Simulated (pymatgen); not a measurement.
# TiCrCuS₄ seen with X-rays and with neutrons

TiCrCuS₄, monoclinic, space group P2/m (No. 10); a = 5.855 Å, b = 3.456 Å, c = 5.902 Å and β = 92.6° (computed by DFT). Both patterns were computed from this one structure by kinematic theory, for Cu Kα₁ radiation (1.5406 Å) and neutrons of 2.41 Å (nuclear scattering alone). The axis Q = 4π sin θ/λ doesn’t depend on the wavelength, so lines of the same planes stand at the same place.

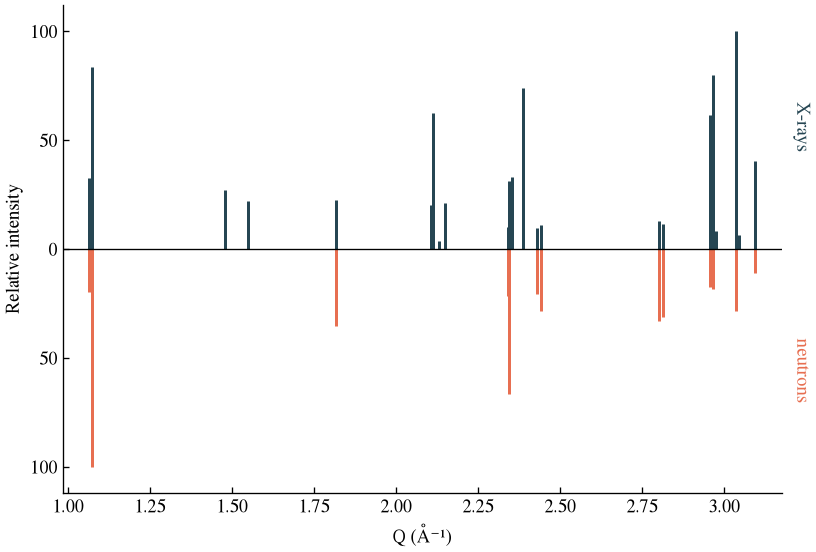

In the range that both cover, (112) (d = 2.070 Å) is the strongest line with X-rays and (100) (d = 5.849 Å) with neutrons. (111̄) goes from 31 % with X-rays to 66 % with neutrons. (112) goes from 100 % with X-rays to 29 % with neutrons. X-rays scatter from electrons, so Cu with 29 of them outweighs S with 16, and the atoms' scattering falls off towards high Q. Neutrons scatter from nuclei, without such a fall-off, and with scattering lengths that have nothing to do with the number of electrons: 7.7 fm for Cu, 3.6 fm for Cr, −3.4 fm for Ti and 2.8 fm for S. The negative sign of Ti means a phase opposite to that of the other nuclei. The X-ray pattern was computed with B factors of 0.7 to 1.1 Å², the neutron pattern with the atoms at rest. Both patterns are scaled to their strongest line in the range shown; lines under about 2 % are missing. Whether TiCrCuS₄ takes this structure at room conditions isn't tested here.

Measured cost of the runs behind these results (pymatgen, TiCrCuS4), all on 1 thread of Arm Neoverse V2, shared host:

| run | wall time |
| --- | --- |
| X-ray powder pattern | 1.3 s |
| neutron powder pattern | 1.5 s |
